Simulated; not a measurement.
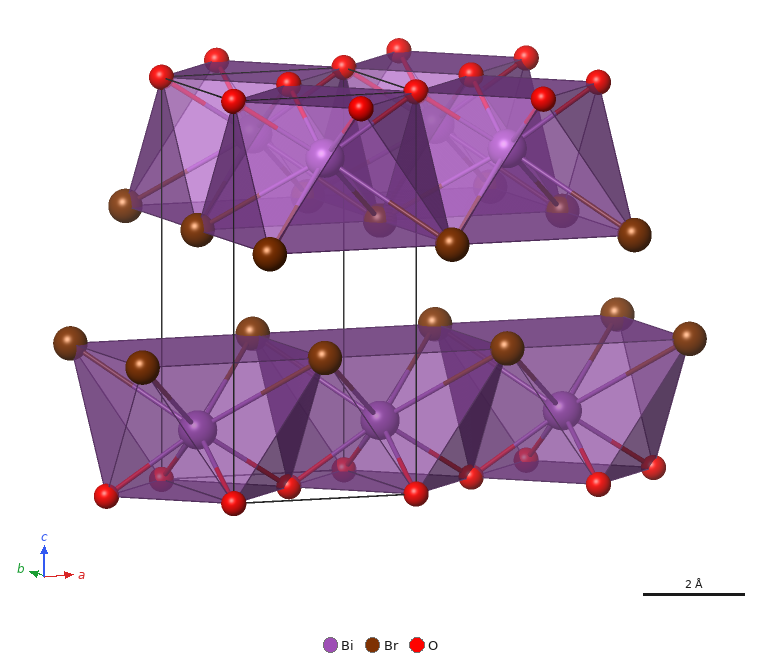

**Figure 1.** The structure as given in the input (polyhedral view of the cell of the calculation, repeated 2 × 1 × 1, seen slightly off an axis; polyhedra are completed across the faces of the cell). An atom can appear more than once, as a periodic image.

## Single-point calculation of BiBrO

BiBrO (P4/nmm, 6 atoms in the cell), computed with DFT r2SCAN, scalar-relativistic, plane waves, PAW, no spin polarisation.

The structure derives from an entry of the Crystallography Open Database. It belongs to a series of runs on one base structure; here: the database's cell and atoms. Figures and captions count atoms from 1; the log counts them from 0 in places.

**Input file**
```yaml
crystal:
  lattice:
    - [3.92, 0.0, 0.0]
    - [0.0, 3.92, 0.0]
    - [0.0, 0.0, 8.11]
  atoms:
    - { symbol: Bi, position: [0.0, 0.5, 0.153] }
    - { symbol: Bi, position: [0.5, 0.0, 0.847] }
    - { symbol: Br, position: [0.0, 0.5, 0.65] }
    - { symbol: Br, position: [0.5, 0.0, 0.35] }
    - { symbol: O, position: [0.0, 0.0, 0.0] }
    - { symbol: O, position: [0.5, 0.5, 0.0] }
basis:
  ecutwfc: 500
kpoints:
  mp_grid: { grid: [6, 6, 4] }
hamiltonian:
  xc: r2scan
scf:
  occupations: { method: gaussian, width: 0.02 }
output:
  forces: true
  stress: true
  eigenvalues: true
  populations: true
```

Hardware: 1 thread of Arm Neoverse V1, 24 GiB of memory available, shared host.

Run as:
```bash
dft run input.yaml --threads 1 --pin off --max-ram 2560MiB --backend cpu --events-out ev --progress --plain --runs-dir out
```

**Output**
```
Engine: dft, aarch64-unknown-linux-gnu
Pseudopotentials: kind: paw
Pseudopotential: Bi, paw, valence charge 15, recommended cutoff 500 eV (meta_gga), Bi.paw
Pseudopotential: Br, paw, valence charge 7, recommended cutoff 500 eV (meta_gga), Br.paw
Pseudopotential: O, paw, valence charge 6, recommended cutoff 500 eV (meta_gga), O.paw
Functional definition: r2SCAN
  parameter k0 = 0.174
  parameter k1 = 0.065
  parameter a1 = 4.9479
  exchange = r2scan_x(k0 = k0, k1 = k1, a1 = a1)
  correlation = r2scan_c
Crystal: 6 atoms, lattice volume = 124.622 Å³
Basis set: ecut = 500 eV, 3165 PW (Γ), exchange–correlation on 120×120×240 points (64 copies of the dense FFT grid, shifted against one another)
Bands: 34, of which v1, the nominal top of the filled ones, is band 28 counted from 1 (27 counted from 0)
Symmetry: 16 space group operations
Space group: P4/nmm (ITA 129), of the structure as read, at distance tolerance 5.0e-5 Å
k-points: 30 of 144
Non-local potential: Bi, projectors of the file, l = 0: 2, l = 1: 2, l = 2: 2, l = 3: 2
Non-local potential: Br, projectors of the file, l = 0: 2, l = 1: 2, l = 2: 2
Non-local potential: O, projectors of the file, l = 0: 2, l = 1: 2, l = 2: 1
PAW form: soft (Blöchl's): semilocal exchange-correlation on the pseudo side does not see the compensation charge
PAW frozen core: Bi, regenerated for the run's functional (the file was generated under x = pbe(κ = 0.804, μ = 0.2195149727645171), c = pbe(β = 0.06672455060314922))
PAW frozen core: Br, regenerated for the run's functional (the file was generated under x = pbe(κ = 0.804, μ = 0.2195149727645171), c = pbe(β = 0.06672455060314922))
PAW frozen core: O, regenerated for the run's functional (the file was generated under x = pbe(κ = 0.804, μ = 0.2195149727645171), c = pbe(β = 0.06672455060314922))
PAW one-centre angular grid: Bi, 590 points (default); XC on 160 Gauss nodes
PAW one-centre angular grid: Br, 302 points (default); XC on 160 Gauss nodes
PAW one-centre angular grid: O, 302 points (default); XC on 160 Gauss nodes
Initial density: superposition of atomic densities (neutral atoms: chi_scale 0, normalization atom), corrected by the library's trained network
Initial wavefunctions: pseudopotential atomic-orbital guess
Functional: x = r2scan, c = r2scan; τ floored in thin density (d = 2e-4 eV/Å³)
SCF iter   1: F=—  HF=-31547.141100 eV  |F-HF|=—  |Δ(HF+E_count)|=         —  Δρ=6.41e-3  dr2=6.47e-2  dr2_τ=1.22e-1  ethr=1.77e-3  ⟨swp⟩=7.2  Hψ=4626  notcnv=0
preconditioner: auto → Resta (q_TF=auto, 2.388 Å⁻¹)  ε∞=3.1  [insulator: Δε(μ)=2.654 eV  Ē_g=17.336 eV  σ=0.020 eV  W_gap=1.00  n_scr=30 (ndim 8)  ℏωp=24.9 eV  f_vac=0.001  D(μ)=0.00/eV (n_scr^D=0)  ε∞_Penn≈3.1]
SCF iter   2: F=—  HF=-31547.207343 eV  |F-HF|=—  |Δ(HF+E_count)|=   6.62e-2  Δρ=3.49e-3  dr2=1.05e-2  dr2_τ=1.35e-3  ethr=1.16e-4  ⟨swp⟩=2.0  Hψ=1927  notcnv=0  defer=53
SCF iter   3: F=—  HF=-31547.207888 eV  |F-HF|=—  |Δ(HF+E_count)|=   5.45e-4  Δρ=1.08e-3  dr2=1.52e-3  dr2_τ=1.60e-4  ethr=1.87e-5  ⟨swp⟩=2.5  Hψ=1424  notcnv=0  defer=53
SCF iter   4: F=—  HF=-31547.207955 eV  |F-HF|=—  |Δ(HF+E_count)|=   6.74e-5  Δρ=5.17e-4  dr2=3.45e-4  dr2_τ=3.41e-5  ethr=2.71e-6  ⟨swp⟩=2.2  Hψ=1593  notcnv=0  defer=53
SCF iter   5: F=—  HF=-31547.207924 eV  |F-HF|=—  |Δ(HF+E_count)|=   3.10e-5  Δρ=1.00e-4  dr2=6.85e-6  dr2_τ=7.75e-7  ethr=6.16e-7  ⟨swp⟩=2.0  Hψ=1305  notcnv=0  defer=53
SCF iter   6: F=—  HF=-31547.207916 eV  |F-HF|=—  |Δ(HF+E_count)|=   8.43e-6  Δρ=1.77e-5  dr2=3.03e-7  dr2_τ=2.42e-8  ethr=1.22e-8  ⟨swp⟩=3.2  Hψ=2035  notcnv=0  defer=53
SCF iter   7: F=-31547.207916 eV  HF=-31547.207916 eV  |F-HF|=5.29e-9  |Δ(HF+E_count)|=   2.07e-7  Δρ=3.32e-6  dr2=1.39e-8  dr2_τ=6.17e-10  ethr=1.79e-10  ⟨swp⟩=10.3  Hψ=5127  notcnv=0
SCF 1 converged in 7 iterations: F = -31547.207916 eV  dr2 = 1.39e-8
  greatest PAW one-centre occupation: 0.990 electrons in one spin orbital (limit 2), on the Bi atom at site 1 (counted from 0), in its partial waves of l = 2
```

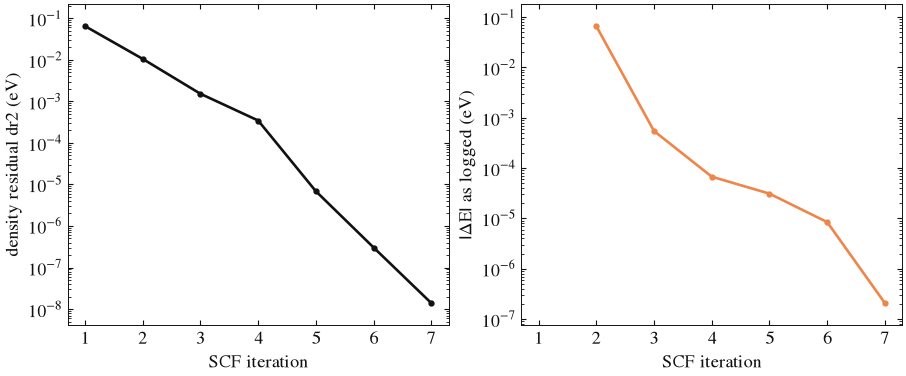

**Figure 2.** Convergence of the self-consistent field: density residual dr2 and size of the energy change against the SCF iteration. The residual falls at every step.

```
SCF converged after 7 iterations
Free energy (F): -31547.207916 eV
Harris-Foulkes:  -31547.207916 eV  (|F-HF|=5.29e-9)
Internal energy: -31547.207916 eV  (E = F + TS)
E sigma→0 (E₀):  -31547.207916 eV
Fermi energy:    8.521283 eV
--- Per-component energies (eV) ---
  E_band       = -269.229169
  E_kinetic    = 1221.315178
  E_local      = -5457.476989  (includes V_loc(G=0)·N_el)
  E_nonlocal   = 1366.762958
  E_hartree    = 1998.661086
  E_xc         = -933.247149
  E_vxc        = -755.837101  (∫ρ·V_xc dr)
  E_paw        = -26237.208115  (= ΣΔE_a)
  E_vpaw       = -686.918717  (= ΣTr[D̂ρ^β])
  E_aug_tail   = 0.001444  (compensation charges beyond the density's cutoff)
  E_vtau       = 45.599631  (kinetic-family band-sum trace: ∫τ·v_τ [+ j·A + Jᵃ·Aᵃ] dr)
  E_ewald      = -3507.387153
  E_core_change = 1.370825  (= ΣΔE_core)
  E_smearing   = -0.000000  (= −TS)
  E_closure    = 0.000000  (closes the sum)
  Σ components = -31547.207916   (vs F -31547.207916, Δ=0.00e0)
--- Forces (eV/Å), atoms counted from 1 ---
  atom   1  Bi     0.00000000     0.00000000     0.18761840
  atom   2  Bi     0.00000000     0.00000000    -0.18761840
  atom   3  Br     0.00000000     0.00000000     0.25622081
  atom   4  Br     0.00000000     0.00000000    -0.25622081
  atom   5  O      0.00000000     0.00000000     0.00000000
  atom   6  O      0.00000000     0.00000000    -0.00000000
  max |Σ_I F_I| component: 0.00e0 eV/Å
--- Stress (GPa, compression-positive) ---
        0.988972       0.000000       0.000000
        0.000000       0.988972       0.000000
        0.000000       0.000000       0.881519
  P = ⅓ Tr σ = 0.9532 GPa (9.532 kbar)
--- Band table (eV; the first three rows and the last of 30) ---
  k-point 0: bands = ["-15.8648", "-15.6237", "-15.6237", "-15.6160", "-15.6154", "-15.5846", "-15.5689", "-15.5530", "-15.5530", "-15.5408", "-12.5349", "-10.0934", "-6.8742", "-6.5903", "-2.4899", "-0.1735", "2.2910", "2.2910", "5.0889", "5.2513", "5.2513", "5.5288", "6.0215", "6.1615", "6.1615", "6.4998", "6.4998", "6.5993", "10.0005", "10.9155", "12.5848", "12.5848", "14.3060", "14.3060"]
  k-point 1: bands = ["-15.8648", "-15.6237", "-15.6237", "-15.6160", "-15.6154", "-15.5845", "-15.5689", "-15.5531", "-15.5531", "-15.5408", "-12.5344", "-10.0934", "-6.9559", "-6.4971", "-2.4978", "-0.1946", "2.2955", "2.2955", "5.0887", "5.2344", "5.2344", "5.4080", "6.0359", "6.0359", "6.1006", "6.6633", "6.6633", "6.8404", "9.8855", "10.5839", "12.4988", "12.4988", "14.3494", "14.3494"]
  k-point 2: bands = ["-15.8648", "-15.6236", "-15.6236", "-15.6159", "-15.6154", "-15.5845", "-15.5689", "-15.5531", "-15.5531", "-15.5408", "-12.5340", "-10.0934", "-7.0130", "-6.4285", "-2.5059", "-0.2155", "2.3000", "2.3000", "5.0885", "5.2165", "5.2165", "5.3152", "5.9598", "5.9598", "6.1837", "6.7789", "6.7789", "7.0689", "9.8234", "10.2022", "12.4164", "12.4164", "14.3886", "14.3886"]
  k-point 29: bands = ["-15.8409", "-15.8409", "-15.6010", "-15.6010", "-15.5587", "-15.5587", "-15.5496", "-15.5496", "-15.5454", "-15.5454", "-10.8795", "-10.8795", "-6.1707", "-6.1707", "-3.0292", "-3.0292", "2.5257", "2.5257", "3.9975", "3.9975", "5.0002", "5.0002", "5.2231", "5.2231", "6.0275", "6.0275", "6.0770", "6.0770", "11.5938", "11.5938", "13.0482", "13.0482", "13.3607", "13.3607"]
--- Löwdin populations: 6 sites ---
  site symbol       q [e]
     0     Bi     13.6414
     1     Bi     13.6414
     2     Br      7.4023
     3     Br      7.4023
     4      O      6.8401
     5      O      6.8401
  spilling = 0.004149 (of n_electrons = 56.000000)
```

**File populations.tsv**
```
# site	symbol	l	j	q
# orbitals = lowdin
# n_electrons = 56.000000
# spilling = 0.004149
0	Bi	0_6S	-	1.931820
0	Bi	1_6P	-	1.712586
0	Bi	2_5D	-	9.997043
1	Bi	0_6S	-	1.931820
1	Bi	1_6P	-	1.712586
1	Bi	2_5D	-	9.997043
2	Br	0_4S	-	1.931177
2	Br	1_4P	-	5.471084
3	Br	0_4S	-	1.931177
3	Br	1_4P	-	5.471084
4	O	0_2S	-	1.821377
4	O	1_2P	-	5.018737
5	O	0_2S	-	1.821377
5	O	1_2P	-	5.018737
```

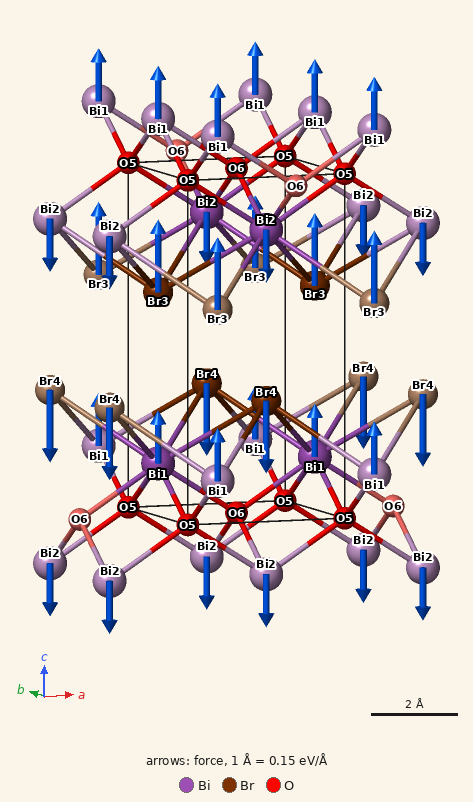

**Figure 3.** Forces on the atoms as blue arrows (ball-and-stick view of the cell of the calculation, seen slightly off an axis; neighbours outside the cell are drawn fainter; atoms are numbered from 1 in the order of the input). The largest act on Br3, Br4 (0.26 eV/Å); Bi1, Bi2 (0.19 eV/Å). The geometry is not a stationary point of this energy.

**Results in brief**

- outcome: converged
- space group (tolerance 0.01 Å): P4/nmm (129)
- electrons treated: 56
- free energy: −31547.2079 eV
- Fermi energy: 8.521 eV
- gap on the k-point mesh: 2.60 eV
- pressure: 0.95 GPa
- largest force (length of the vector): 0.256 eV/Å
- wall time: 21 s
- peak memory: 0.64 GiB

**Notes**

Spin–orbit coupling is left out, which matters for Bi.
